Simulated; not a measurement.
# Magnetic order in a calculation of Ca₃Co₂O₆

Ca₃Co₂O₆ in the trigonal space group R3̄c. Collinear spins, PBEsol+U. Arrows show the moments; their direction in space is only a way to draw them. Other atoms are drawn small. Thin lines mark a cell that repeats in the calculation.

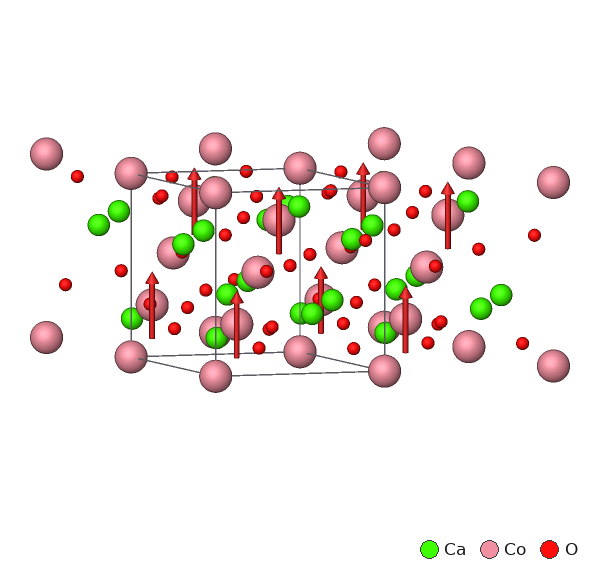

Two of the four Co atoms in this cell carry 2.86 μB each, as the program attributes them to the atoms. Weaker moments, up to 0.15 μB on O, have no arrow. All Co moments point the same way: the order is ferromagnetic. Whether this order is the lowest in energy takes runs of other orders to tell.

The run (SCF, PBEsol+U, spin-polarised, Ca3Co2O6, 22 atoms, k-mesh 6×6×6, cutoff 420 eV) took 5.7 min on 1 × NVIDIA GB200 (shared by up to 2 runs) with 32 threads of Arm Neoverse V2, shared host.
